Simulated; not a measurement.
# Mg_Al in AlN (F-43m), charge −1, part 2 of 2

Aim: the structure, spin and electronic states of Mg_Al in AlN (F-43m) with charge −1. The model is a cell of 54 host atoms with 1 Al taken out and 1 Mg put in.

Plane-wave PAW DFT, r2SCAN; relaxation and single points of a defect supercell at fixed charge in a uniform background.

So far: The structure; Geometry, r2SCAN.

### 3. Single point on the relaxed structure

Level of this step: plane-wave PAW DFT, r2SCAN; single point of a charged defect supercell on the structure relaxed with r2SCAN; PAW set soft_1.

The relaxed structure is kept and the sampling changed to a 2×2×2 shifted mesh. This run also reports how far each state near the gap is spread.

The sampling is now a 2×2×2 shifted mesh.

Contents of qm1.point/input.yaml:

```yaml
crystal:
  checkpoint: "../qm1.relax.run"
  host: checkpoint
total_charge: -1
basis:
  ecutwfc: 500
  xc_grid: 2
hamiltonian:
  xc: r2scan
  pseudopotentials: { kind: paw, paw: { folder: soft_1 } }
kpoints:
  mp_grid: { grid: [2, 2, 2], shift: [0.5, 0.5, 0.5] }
scf:
  occupations: { method: fermi_dirac, width: 0.01 }
  max_iter: 60
output:
  forces: true
  eigenvalues: true
  charged_corrections:
    epsilon: 4.64
    static_epsilon: 8.51
    defect_position: [0.333333, 0.666667, 0.666667]
  eigenstates: { localisation: true }
  populations: true
  band_densities: [{ bands: [v1, v1] }, { bands: [c1, c1] }]
  write_density: true
  write_potential: true
  volumetric_format: npy
  elf: true
checkpoint:
  read: "../qm1.relax.run"
  write: "../qm1.point.run"
  compress: false
  write_wavefunctions: false
  write_every: 100000
```

Run with:

```sh
> dft run input.yaml --threads 4 --pin off --max-ram 7536MiB --backend cpu --events-out ev --progress --plain --runs-dir out
```

Numbers of over 12 decimals in the logs are rounded to 6 here.

The log of the run:

```text
[...]
crystal.checkpoint: the structure is that of <dir>, a `relax` run, at its step 5: its result, under r2scan at a charge of -1 e; 54 atoms read, 0 with a starting moment; crystal.structure_sha256 for this input is
[...]
Crystal: 54 atoms, lattice volume = 563.102 Å³
Basis set: ecut = 500 eV, 14331 PW (Γ), exchange–correlation on 144×144×144 points (8 copies of the dense FFT grid, shifted against one another)
Bands: 166, of which v1, the nominal top of the filled ones, is band 112 counted from 1 (111 counted from 0)
Symmetry: 1 space group operations
[...]
k-points: 4 of 8 (time reversal used)
[...]
Stability of the state it starts from, as read at its close in the unpolarized treatment: not read negative (Ritz values of 1 − χ₀K, real part plus size of imaginary part, from 0.95 to 1.6, by its mixing steps under no symmetry)
[...]
SCF iter   7: F=-26443.066332 eV  HF=-26443.066332 eV  |F-HF|=3.64e-11  |Δ(HF+E_count)|=   5.58e-8  Δρ=1.01e-6  dr2=5.02e-9  dr2_τ=3.50e-10  ethr=4.46e-11  ⟨swp⟩=15.2  Hψ=4487  notcnv=0
SCF 1 converged in 7 iterations: F = -26443.066332 eV  dr2 = 5.02e-9
[...]
SCF converged after 7 iterations
Free energy (F): -26443.066332 eV
[...]
Internal energy: -26443.066332 eV  (E = F + TS)
E sigma→0 (E₀):  -26443.066332 eV
Fermi energy:    9.059477 eV
[...]
--- Forces (eV/Å), atoms counted from 1 ---
  atom   1  Al     0.03754514     0.04593082     0.04572110
  atom   2  N     -0.04379770    -0.03692449    -0.03939943
  [... 10 atoms left out ...]
  atom  13  Al     0.03475526     0.05615492     0.03278475
  [... 4 atoms left out ...]
  atom  18  N     -0.07249371    -0.00388856    -0.00383815
  [... 4 atoms left out ...]
  atom  23  Al     0.04480137     0.02126423     0.04570756
  [... 1 atom left out ...]
  atom  25  Al     0.05803099     0.03499300     0.03266630
  [... 4 atoms left out ...]
  atom  30  N     -0.00604163    -0.07130105    -0.00120151
  atom  31  Al     0.04252305     0.04385754     0.02050869
  [... 2 atoms left out ...]
  atom  34  N     -0.00273497    -0.00477697    -0.06689560
  atom  35  Mg     0.03591567     0.03905180     0.03804595
  atom  36  N     -0.09009951    -0.09388328    -0.09488932
  [... 16 atoms left out ...]
  atom  53  Al     0.01941847     0.04675345     0.04585991
  [... 1 atom left out ...]
  max |Σ_I F_I| component: 2.07e-2 eV/Å
--- Charged-cell corrections in eV (Makov–Payne, q = -1.000 e, ε = 4.640 of the electrons, 8.510 with the ions) ---
[...]
E_corr1          = +0.542727  (monopole, q²α_M/2εL)
  F Makov-Payne    = n/a  (the rows are of the electrons' constant alone; dft place-levels tells what screens the charge)
[...]
--- Band table (eV) ---
[...]
[... further k-points left out ...]
--- Löwdin populations: 54 sites ---
  site symbol       q [e]
     0     Al      1.9014
     1      N      6.0526
  [... 10 atoms left out ...]
    12     Al      1.9231
  [... 4 atoms left out ...]
    17      N      6.2041
  [... 4 atoms left out ...]
    22     Al      1.9228
  [... 1 atom left out ...]
    24     Al      1.9231
  [... 4 atoms left out ...]
    29      N      6.2041
    30     Al      1.9228
  [... 2 atoms left out ...]
    33      N      6.2041
    34     Mg      8.3690
    35      N      6.2030
  [... 16 atoms left out ...]
    52     Al      1.9228
  [... 1 atom left out ...]
  spilling = 0.008098 (of n_electrons = 224.000000)
--- Band densities, each state counted as filled ---
  window                                       electrons  max residual (eV)  cut levels
  bands: [v1, v1]                               2.000000            9.4e-10           1
  bands: [c1, c1]                               2.000000             1.4e-4           0
```

Wall time 48 s (4 threads of Arm Neoverse V1, shared host); peak memory 2.5 GiB; 3 min of CPU time.

Under r2SCAN at a 2×2×2 shifted mesh the largest force component on this structure is 0.09 eV/Å.

From eigenstates.tsv, first k-point; energies on the run's zero. The participation number counts the atoms that a state is spread over, of 54; bands count from 0.

| spin | band | energy (eV) | occupation | participation | largest share on | share |
| --- | --- | --- | --- | --- | --- | --- |
| both | 106 | 6.397 | 2.00 | 25.6 | N36 | 0.09 |
| both | 107 | 6.530 | 2.00 | 29.1 | N6 | 0.05 |
| both | 108 | 6.530 | 2.00 | 29.1 | N48 | 0.05 |
| both | 109 | 6.774 | 2.00 | 4.7 | N36 | 0.43 |
| both | 110 | 7.053 | 2.00 | 6.1 | N34 | 0.31 |
| both | 111 | 7.054 | 2.00 | 6.1 | N18 | 0.34 |
| both | 112 | 11.801 | 0.00 | 49.7 | Al37 | 0.03 |
| both | 113 | 11.849 | 0.00 | 49.7 | Al7 | 0.03 |
| both | 114 | 11.849 | 0.00 | 49.7 | Al3 | 0.03 |
| both | 115 | 12.036 | 0.00 | 53.1 | N38 | 0.02 |
| both | 116 | 12.617 | 0.00 | 48.9 | Al17 | 0.03 |

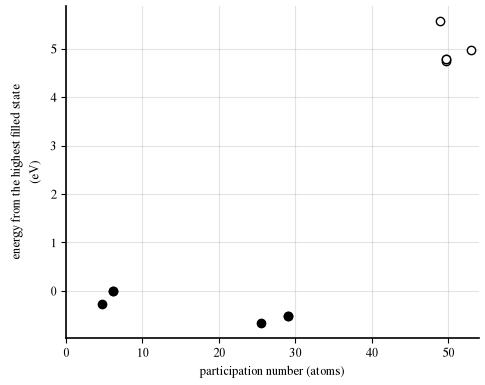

States next to the filling edge at the first k-point: energy against spread. Filled marks are occupied, open marks empty.

Under r2SCAN at the first k-point of a 2×2×2 shifted mesh, the highest filled state is spread over 6 of 54 atoms, and the lowest empty one, 4.75 eV above it, is spread over 50 of 54 atoms.

Löwdin populations of the atoms near the centre, and their excess over far atoms of the same element, which can also hold differences between inequivalent host sites (the log counts sites from 0):

| atom | distance from the centre (Å) | electrons | excess |
| --- | --- | --- | --- |
| Mg35 | 0.01 | 8.369 | - |
| N30 | 2.01 | 6.204 | 0.146 |
| N18 | 2.01 | 6.204 | 0.146 |
| N36 | 2.01 | 6.203 | 0.144 |
| N34 | 2.02 | 6.204 | 0.146 |
| Al31 | 3.08 | 1.923 | 0.023 |
| Al25 | 3.08 | 1.923 | 0.023 |
| Al13 | 3.08 | 1.923 | 0.023 |

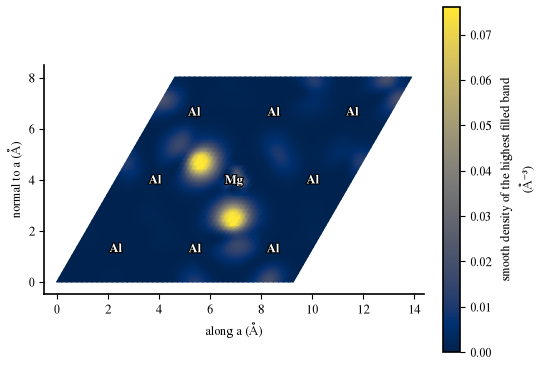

Smooth density of the highest filled band in the ac plane at fractional y = 0.667, through the centre, with atoms of Al and Mg within 0.45 Å of it.

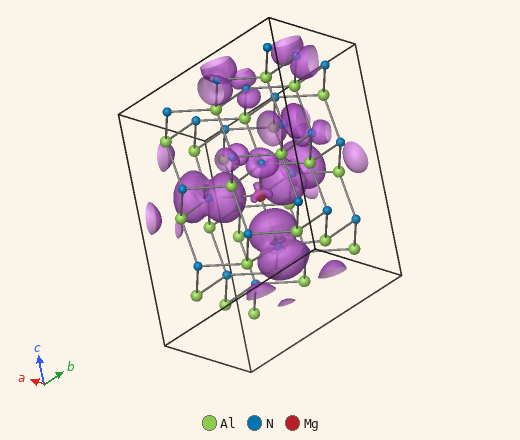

Surface of smooth density of the highest filled band = 0.016 Å⁻³, which holds about 70 % of the integral of its size.

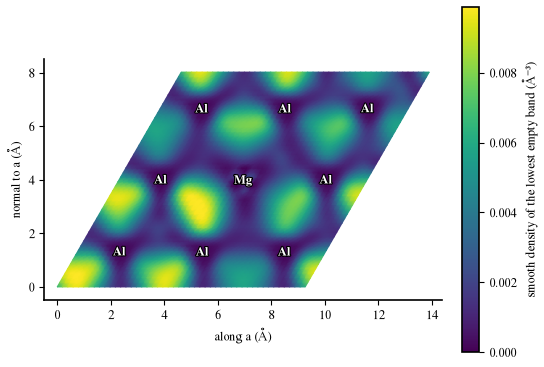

Smooth density of the lowest empty band in the ac plane at fractional y = 0.667, through the centre, with atoms of Al and Mg within 0.45 Å of it.

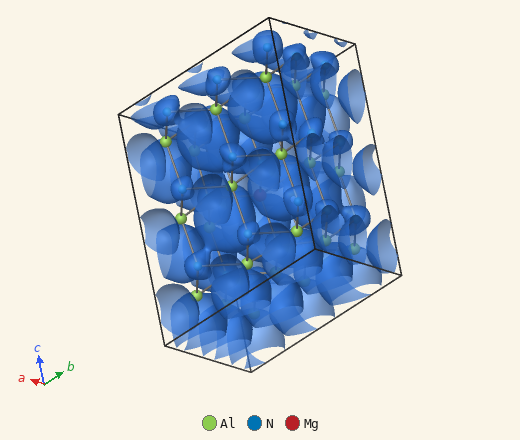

Surface of smooth density of the lowest empty band = 0.0037 Å⁻³, which holds about 70 % of the integral of its size.

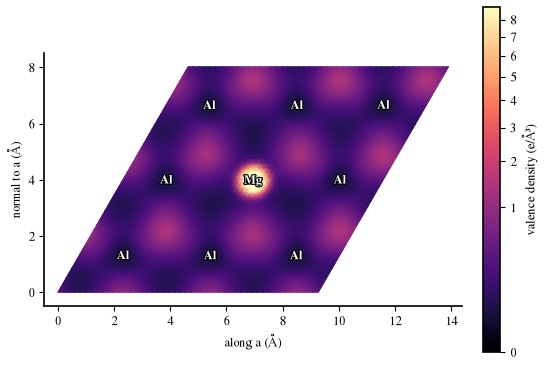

Valence density in the ac plane at fractional y = 0.667, through the centre, with atoms of Al and Mg within 0.45 Å of it. It is the smooth field of the valence electrons, not physical close to the nuclei. The colour scale is stretched toward low values.

From the caveats of place-levels on the r2SCAN run of this state at a 2×2×2 shifted mesh, each cut to its opening words:

- charge −1: it parts from the run at its places by a charge that spreads by about 1.5 Å along one vector (1.3 Å or more is wide), by its potential at epsilon 4.64, taken [...]
- charge −1: its alignment with the host at atomic sites is doubtful: the mean over the far sites moves by +0.1824 eV from their farther parts to their nearer, more than [...]

### 4. Results

```yaml
charge: −1
total_moment: none, the run has no spin polarisation
energy_gained_in_the_first_finished_relaxation_of_this_state_as_set_up: 1.84 eV, from the randomly displaced start
largest_displacement_from_the_ideal_sites: 0.12 Å
neighbours_of_mg35: N 2.01, N 2.01, N 2.01, N 2.02, Al 3.09, Al 3.09, Al 3.09, Al 3.09, Al 3.09, Al 3.09, Al 3.09, Al 3.09, Al 3.09, Al 3.09 Å
move_of_mg35_off_its_site: 0.00 Å
highest_filled_state_at_the_first_k_point: spread over 6 of 54 atoms
lowest_empty_state_at_the_first_k_point: 4.75 eV above it, spread over 50 of 54 atoms
```

What this shows: At charge −1 the cell relaxes by 1.84 eV from its start (a figure that depends in part on that start) in its first finished relaxation; after the last one (r2SCAN) atoms stand up to 0.12 Å from the ideal sites; at the first k-point the highest filled state is spread over 6 of 54 atoms and the lowest empty one lies 4.75 eV above it. place-levels (r2SCAN) holds charge −1 at 0 μB, and puts (0/−1) at 0.56 eV above the valence top, with a gap of 3.92 eV. The energy fell by 1.844 eV from the randomly displaced start; against the sites as typed, N36 ends farthest off, by 0.12 Å, once the mean shift is taken out. Against a neutral run at the same places, place-levels reads the difference in charge as wide (1.51 Å where it is widest against the cell, wide from 1.31 Å); the carrier so read can be that of either run. Limits: r2SCAN makes the gap too small and tends to spread out bound carriers.

[Logs are printed without paths, hosts, clocks, repeated set-up lines and the standing remarks that a program may print on its own settings, such as how far it seeks lower states.]

[Hosts, paths, dates, database ids (printed as entryN), source tags and the programs' standing remarks are cut or masked in the printed files.]

[A defect's name tells the site on which it was built; relaxed atoms can leave that site.]

[For some hosts the program warned that the k-mesh of the response run may be too coarse for force constants and the static dielectric constant; such warnings are not shown here.]
